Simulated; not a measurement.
# How the atoms sit in La₂Sb

La₂Sb (space group I4/mmm, No. 139); a = 4.657 Å and c = 18.235 Å. The picture shows the structure after relaxing cell and atoms with PBE.

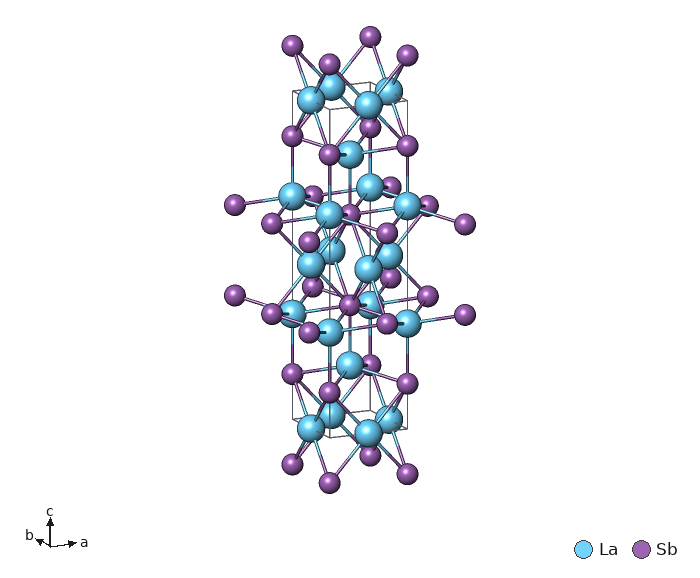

Atoms beyond the cell are drawn where they complete the neighbours of those inside.

Of the 8 La atoms in the cell, 4 have four Sb neighbours, 3.43 Å away, in a flat square. The other 4 have five Sb neighbours, 3.34–3.38 Å away, at the corners of a square pyramid. Each Sb is bound to nine La. Taken together, the bonds run through the whole crystal in three dimensions.

The conventional cell holds 4 formula units in 395.4 Å³, which makes a density of 6.71 g/cm³.

The run (cell relaxation, PBE, La2Sb, 6 atoms, k-mesh 10×10×10, cutoff 420 eV) took 98 s on 4 threads of Arm Neoverse V1, shared host.
